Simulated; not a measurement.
# ThTi2O6 (C2/m): the host for defect calculations

Aim: the runs on the perfect crystal ThTi2O6 (C2/m) that a defect calculation needs first.

Calculated with an electronic-structure code; plane-wave PAW DFT, PBEsol; single point of the host's primitive cell on a dense mesh, in the first sound run; inputs show where later runs differ.

## Step 1: Starting point

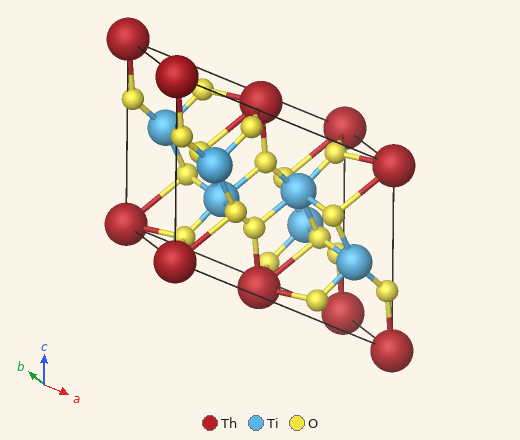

The starting structure, seen slightly off an axis (thorium red, titanium blue, oxygen yellow). This picture shows the conventional cell, with its axes. Some periodic images of atoms are drawn too.

## Step 2: Primitive cell on a dense mesh

A dense mesh gives the host's converged energy, against which the supercell's sampling is tested.

dense/input.yaml

```yaml
crystal:
  lattice:
    - [4.9261611175, -1.9044405873, -0.0184350722]
    - [4.9261611175, 1.9044405873, -0.0184350722]
    - [-3.4569577434, 0.0, 6.1023713291]
  atoms:
    - { symbol: Th, position: [0.0, 0.0, 0.0] }
    - { symbol: Ti, position: [0.1768008378, 0.1768008378, 0.6066456919] }
    - { symbol: Ti, position: [0.8231991622, 0.8231991622, 0.3933543081] }
    - { symbol: O, position: [0.7238893003, 0.7238893003, 0.5976825488] }
    - { symbol: O, position: [0.2761106997, 0.2761106997, 0.4023174512] }
    - { symbol: O, position: [0.3450879352, 0.3450879352, 0.8937820831] }
    - { symbol: O, position: [0.9752252293, 0.9752252293, 0.3109548807] }
    - { symbol: O, position: [0.0247747707, 0.0247747707, 0.6890451193] }
    - { symbol: O, position: [0.6549120648, 0.6549120648, 0.1062179169] }
basis:
  ecutwfc: 420
  xc_grid: 2
hamiltonian:
  xc: pbesol
kpoints:
  mp_grid: { grid: [8, 8, 5] }
scf:
  occupations: { method: fermi_dirac, width: 0.01 }
  max_iter: 80
```

Launch:

```console
> dft run input.yaml --threads 4 --pin off --max-ram 7536MiB --backend cpu --events-out ev --progress --plain --runs-dir out
```

Numbers of over 12 decimals in the logs are rounded to 6 here.

Output:

```text
Engine: dft, aarch64-unknown-linux-gnu
Pseudopotentials: kind: paw
Pseudopotential: Th, paw, valence charge 12, recommended cutoff 420 eV (normal), Th.paw
Pseudopotential: Ti, paw, valence charge 12, recommended cutoff 420 eV (normal), Ti.paw
Pseudopotential: O, paw, valence charge 6, recommended cutoff 420 eV (normal), O.paw
Functional definition: PBEsol
  exchange = pbesol_x
  correlation = pbesol_c
Crystal: 9 atoms, lattice volume = 114.257 Å³
Basis set: ecut = 420 eV, 2233 PW (Γ), exchange–correlation on 72×72×96 points (8 copies of the dense FFT grid, shifted against one another)
Bands: 45, of which v1, the nominal top of the filled ones, is band 36 counted from 1 (35 counted from 0)
Symmetry: 4 space group operations
Space group: C2/m (ITA 12), of the structure as read, at distance tolerance 4.9e-5 Å
k-points: 93 of 320
Non-local potential: Th, projectors of the file, l = 0: 3, l = 1: 2, l = 2: 2, l = 3: 3
Non-local potential: Ti, projectors of the file, l = 0: 3, l = 1: 2, l = 2: 3, l = 3: 1
Non-local potential: O, projectors of the file, l = 0: 2, l = 1: 2, l = 2: 1
PAW form: soft (Blöchl's): semilocal exchange-correlation on the pseudo side does not see the compensation charge
PAW frozen core: Th, regenerated for the run's functional, and the local potential with it (the file was generated under x = pbe(κ = 0.804, μ = 0.219515), c = pbe(β = 0.066725))
PAW frozen core: Ti, regenerated for the run's functional, and the local potential with it (the file was generated under x = pbe(κ = 0.804, μ = 0.219515), c = pbe(β = 0.066725))
PAW frozen core: O, regenerated for the run's functional, and the local potential with it (the file was generated under x = pbe(κ = 0.804, μ = 0.219515), c = pbe(β = 0.066725))
PAW one-centre angular grid: Th, 590 points (default); XC on 64 Gauss nodes
PAW one-centre angular grid: Ti, 590 points (default); XC on 64 Gauss nodes
PAW one-centre angular grid: O, 110 points (default); XC on 64 Gauss nodes
Initial density: superposition of atomic densities (neutral atoms: chi_scale 0, normalization atom), corrected by the library's trained network
Initial wavefunctions: pseudopotential atomic-orbital guess
Functional: x = pbesol(κ = 0.804, μ = 0.123457), c = pbesol(β = 0.046)
SCF iter   1: F=—  HF=-21384.313648 eV  |F-HF|=—  |Δ(HF+E_count)|=         —  Δρ=1.68e-2  dr2=2.63e-1  ethr=1.77e-3  ⟨swp⟩=6.2  Hψ=16847  notcnv=0  defer=1
preconditioner: auto → Resta (q_TF=auto, 2.526 Å⁻¹)  ε∞=6.4  [insulator: Δε(μ)=2.883 eV  Ē_g=10.976 eV  σ=0.010 eV  W_gap=1.00  n_scr=28 (ndim 8)  ℏωp=25.5 eV  f_vac=0.081  D(μ)=0.00/eV (n_scr^D=0)  ε∞_Penn≈6.4]
SCF iter   2: F=—  HF=-21384.265327 eV  |F-HF|=—  |Δ(HF+E_count)|=   4.83e-2  Δρ=6.87e-3  dr2=5.08e-2  ethr=3.65e-4  ⟨swp⟩=2.0  Hψ=7741  notcnv=0  defer=279
SCF iter   3: F=—  HF=-21384.256571 eV  |F-HF|=—  |Δ(HF+E_count)|=   8.76e-3  Δρ=2.01e-3  dr2=3.58e-3  ethr=7.06e-5  ⟨swp⟩=2.3  Hψ=6194  notcnv=0
automatic band count: iteration 3 solves 42 bands in place of 45: the levels show a gap, and the empty bands left out lie too high to hold charge; the band table lists the bands solved (type scf.n_extra_bands for more)
SCF iter   4: F=—  HF=-21384.256612 eV  |F-HF|=—  |Δ(HF+E_count)|=   4.07e-5  Δρ=7.03e-4  dr2=4.83e-4  ethr=4.97e-6  ⟨swp⟩=2.6  Hψ=7401  notcnv=0
SCF iter   5: F=—  HF=-21384.256775 eV  |F-HF|=—  |Δ(HF+E_count)|=   1.63e-4  Δρ=3.94e-4  dr2=1.64e-4  ethr=6.71e-7  ⟨swp⟩=2.0  Hψ=6710  notcnv=0
SCF iter   6: F=—  HF=-21384.256758 eV  |F-HF|=—  |Δ(HF+E_count)|=   1.63e-5  Δρ=9.80e-5  dr2=1.58e-5  ethr=2.28e-7  ⟨swp⟩=2.0  Hψ=5726  notcnv=0
SCF iter   7: F=—  HF=-21384.256773 eV  |F-HF|=—  |Δ(HF+E_count)|=   1.45e-5  Δρ=5.04e-5  dr2=3.07e-6  ethr=2.20e-8  ⟨swp⟩=2.5  Hψ=6604  notcnv=0
SCF iter   8: F=—  HF=-21384.256774 eV  |F-HF|=—  |Δ(HF+E_count)|=   8.82e-7  Δρ=1.05e-5  dr2=1.96e-7  ethr=4.26e-9  ⟨swp⟩=2.4  Hψ=7443  notcnv=0
SCF iter   9: F=—  HF=-21384.256774 eV  |F-HF|=—  |Δ(HF+E_count)|=   1.46e-7  Δρ=1.12e-5  dr2=1.23e-7  ethr=1.59e-10  ⟨swp⟩=3.0  Hψ=8727  notcnv=0
SCF iter  10: F=-21384.256774 eV  HF=-21384.256774 eV  |F-HF|=3.72e-9  |Δ(HF+E_count)|=   1.73e-8  Δρ=1.76e-6  dr2=3.77e-9  ethr=1.59e-10  ⟨swp⟩=2.1  Hψ=7364  notcnv=0
SCF 1 converged in 10 iterations: F = -21384.256774 eV  dr2 = 3.77e-9
  greatest PAW one-centre occupation: 0.999 electrons in one spin orbital (limit 2), on the Ti atom at site 2 (counted from 0), in its partial waves of l = 0
SCF converged after 10 iterations
Free energy (F): -21384.256774 eV
Harris-Foulkes:  -21384.256774 eV  (|F-HF|=3.72e-9)
Internal energy: -21384.256774 eV  (E = F + TS)
E sigma→0 (E₀):  -21384.256774 eV
Fermi energy:    10.032214 eV
--- Per-component energies (eV) ---
  E_band       = -427.714152
  E_kinetic    = 1826.166404
  E_local      = -4914.029808  (includes V_loc(G=0)·N_el)
  E_nonlocal   = 456.969055
  E_hartree    = 1892.939074
  E_xc         = -1021.568347
  E_vxc        = -988.188245  (∫ρ·V_xc dr)
  E_paw        = -14827.627559  (= ΣΔE_a)
  E_vpaw       = -594.524997  (= ΣTr[D̂ρ^β])
  E_aug_tail   = 0.014958  (compensation charges beyond the density's cutoff)
  E_ewald      = -4797.748377
  E_core_change = 0.627825  (= ΣΔE_core)
  E_smearing   = -0.000000  (= −TS)
  E_closure    = -0.000000  (closes the sum)
  Σ components = -21384.256774   (vs F -21384.256774, Δ=0.00e0)
```

Wall time 7.9 s (4 threads of Arm Neoverse V1, shared host); peak memory 0.71 GiB; 31 s of CPU time.

## Step 3: Self-consistent run

This step: plane-wave PAW DFT, PBEsol; single point of the defect-free supercell, a test of its k-points.

System of this step: ThTi2O6 (C2/m). Symmetry: C2/m, No. 12, monoclinic system. The conventional cell has a = 9.852 Å, b = 3.809 Å, c = 7.014 Å, α = 90.00°, β = 119.75°, γ = 90.00°. Nearest to Th lie 8 O at 2.31 to 2.78 Å. Ti has 6 O at 1.85 to 2.10 Å nearest. Nearest to O lie 3 Ti at 1.97 to 2.10 Å and 1 Th at 2.78 Å. Nearest to O lie 1 Ti at 1.87 Å and 2 Th at 2.32 Å. Nearest to O lie 2 Ti at 1.85 to 2.04 Å and 1 Th at 2.31 Å. Farther neighbours and most contacts between anions are not listed.

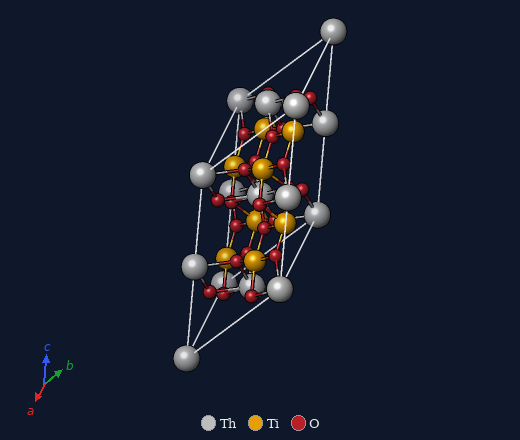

The cell of this step (thorium light grey, titanium orange, oxygen red). Bonds to atoms that aren't drawn are left out. Some periodic images of atoms are drawn too.

pristine.sampling/input.yaml

```yaml
crystal:
  lattice:
    - [-3.4569577434, 3.8088811745, 6.1023713291]
    - [6.3953644916, 0.0, 6.0655011847]
    - [9.852322235, 3.8088811745, -0.0368701444]
  atoms:
    - { symbol: Th, position: [0.0, 0.0, 0.0] }
    - { symbol: Th, position: [0.0, 0.0, 0.5] }
    - { symbol: Th, position: [0.5, 0.5, 0.0] }
    - { symbol: Th, position: [0.5, 0.5, 0.5] }
    - { symbol: Ti, position: [0.2149224271, 0.3917232648, 0.2850775729] }
    - { symbol: Ti, position: [0.2149224271, 0.3917232648, 0.7850775729] }
    - { symbol: Ti, position: [0.7149224271, 0.8917232648, 0.2850775729] }
    - { symbol: Ti, position: [0.7149224271, 0.8917232648, 0.7850775729] }
    - { symbol: Ti, position: [0.2850775729, 0.1082767352, 0.2149224271] }
    - { symbol: Ti, position: [0.2850775729, 0.1082767352, 0.7149224271] }
    - { symbol: Ti, position: [0.7850775729, 0.6082767352, 0.2149224271] }
    - { symbol: Ti, position: [0.7850775729, 0.6082767352, 0.7149224271] }
    - { symbol: O, position: [0.4368966243, 0.1607859245, 0.0631033757] }
    - { symbol: O, position: [0.4368966243, 0.1607859245, 0.5631033757] }
    - { symbol: O, position: [0.9368966243, 0.6607859245, 0.0631033757] }
    - { symbol: O, position: [0.9368966243, 0.6607859245, 0.5631033757] }
    - { symbol: O, position: [0.0631033757, 0.3392140755, 0.4368966243] }
    - { symbol: O, position: [0.0631033757, 0.3392140755, 0.9368966243] }
    - { symbol: O, position: [0.5631033757, 0.8392140755, 0.4368966243] }
    - { symbol: O, position: [0.5631033757, 0.8392140755, 0.9368966243] }
    - { symbol: O, position: [0.2743470739, 0.6194350092, 0.2256529261] }
    - { symbol: O, position: [0.2743470739, 0.6194350092, 0.7256529261] }
    - { symbol: O, position: [0.7743470739, 0.1194350092, 0.2256529261] }
    - { symbol: O, position: [0.7743470739, 0.1194350092, 0.7256529261] }
    - { symbol: O, position: [0.1678648257, 0.143090055, 0.3321351743] }
    - { symbol: O, position: [0.1678648257, 0.143090055, 0.8321351743] }
    - { symbol: O, position: [0.6678648257, 0.643090055, 0.3321351743] }
    - { symbol: O, position: [0.6678648257, 0.643090055, 0.8321351743] }
    - { symbol: O, position: [0.3321351743, 0.356909945, 0.1678648257] }
    - { symbol: O, position: [0.3321351743, 0.356909945, 0.6678648257] }
    - { symbol: O, position: [0.8321351743, 0.856909945, 0.1678648257] }
    - { symbol: O, position: [0.8321351743, 0.856909945, 0.6678648257] }
    - { symbol: O, position: [0.2256529261, 0.8805649908, 0.2743470739] }
    - { symbol: O, position: [0.2256529261, 0.8805649908, 0.7743470739] }
    - { symbol: O, position: [0.7256529261, 0.3805649908, 0.2743470739] }
    - { symbol: O, position: [0.7256529261, 0.3805649908, 0.7743470739] }
basis:
  ecutwfc: 420
  xc_grid: 2
hamiltonian:
  xc: pbesol
kpoints:
  mp_grid: { grid: [1, 1, 1] }
scf:
  occupations: { method: fermi_dirac, width: 0.01 }
  max_iter: 80
```

Output:

```text
[...]
Crystal: 36 atoms, lattice volume = 457.028 Å³
Basis set: ecut = 420 eV, 8965 PW (Γ), exchange–correlation on 108×120×144 points (8 copies of the dense FFT grid, shifted against one another)
Bands: 180, of which v1, the nominal top of the filled ones, is band 144 counted from 1 (143 counted from 0)
Symmetry: 16 space group operations
[...]
k-points: 1
[...]
SCF iter   1: F=—  HF=-85537.399075 eV  |F-HF|=—  |Δ(HF+E_count)|=         —  Δρ=1.80e-2  dr2=1.25e0  ethr=1.77e-3  ⟨swp⟩=6.0  Hψ=680  notcnv=0  defer=13
[...]
SCF iter   9: F=-85537.139960 eV  HF=-85537.139960 eV  |F-HF|=2.94e-7  |Δ(HF+E_count)|=   4.52e-7  Δρ=9.83e-6  dr2=3.79e-7  ethr=1.59e-10  ⟨swp⟩=3.0  Hψ=372  notcnv=0
SCF 1 converged in 9 iterations: F = -85537.139960 eV  dr2 = 3.79e-7
[...]
SCF converged after 9 iterations
Free energy (F): -85537.139960 eV
[...]
Internal energy: -85537.139960 eV  (E = F + TS)
E sigma→0 (E₀):  -85537.139960 eV
Fermi energy:    10.121541 eV
[...]
```

Wall time 2.1 s (4 threads); peak memory 0.67 GiB.

Numbers from this step:

```
energy over dense mesh : -0.003135 eV/atom
```

[end of part 1 of 3]

[Logs are printed without paths, hosts, clocks, repeated set-up lines and the standing remarks that a program may print on its own settings, such as how far it seeks lower states.]

[Hosts, paths, dates, database ids (printed as entryN), source tags and the programs' standing remarks are cut or masked in the printed files.]

[Runs of the host that timed out are not shown.]

[For some hosts the program warned that the k-mesh of the response run may be too coarse for force constants and the static dielectric constant; such warnings are not always shown.]
